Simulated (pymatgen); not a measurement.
# BaAu₂P₄: X-ray and neutron lines compared

BaAu₂P₄, orthorhombic, space group Fddd (No. 70); a = 6.517 Å, b = 8.867 Å and c = 21.844 Å. The two patterns below are simulations from the same structure, for X-rays of 0.5 Å and neutrons of 2.52 Å (without magnetic scattering). The axis Q = 4π sin θ/λ doesn’t depend on the wavelength, so lines of the same planes stand at the same place.

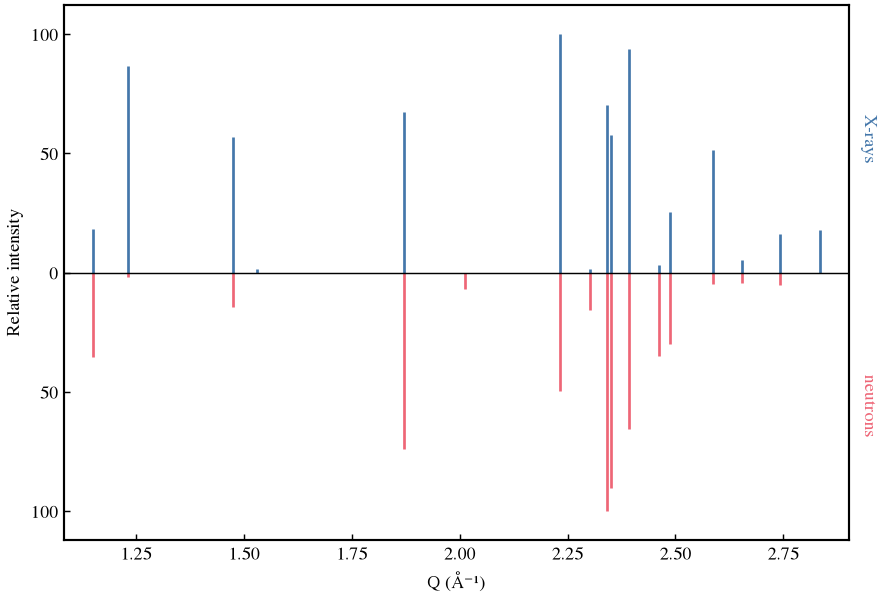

In the range that both cover, (026) (d = 2.814 Å) is the strongest line with X-rays and (117) (d = 2.683 Å) with neutrons. (131) goes from 58 % with X-rays to 90 % with neutrons. (111) goes from 86 % with X-rays to 2 % with neutrons. X-rays scatter from electrons, so Au with 79 of them outweighs P with 15, and the atoms' scattering falls off towards high Q. Neutrons scatter from nuclei, without such a fall-off, and with scattering lengths that have nothing to do with the number of electrons: 7.6 fm for Au, 5.1 fm for Ba and 5.1 fm for P. The X-ray pattern was computed with the atoms at rest, the neutron pattern with B factors of 0.5 to 1.2 Å². Both patterns are scaled to their strongest line in the range shown, and some weak lines are left out.

Wall times of the underlying runs (pymatgen, BaP4Au2), all on 1 thread of Arm Neoverse V1, shared host:

| run | wall time |
| --- | --- |
| X-ray powder pattern | 1.7 s |
| neutron powder pattern | 1.5 s |
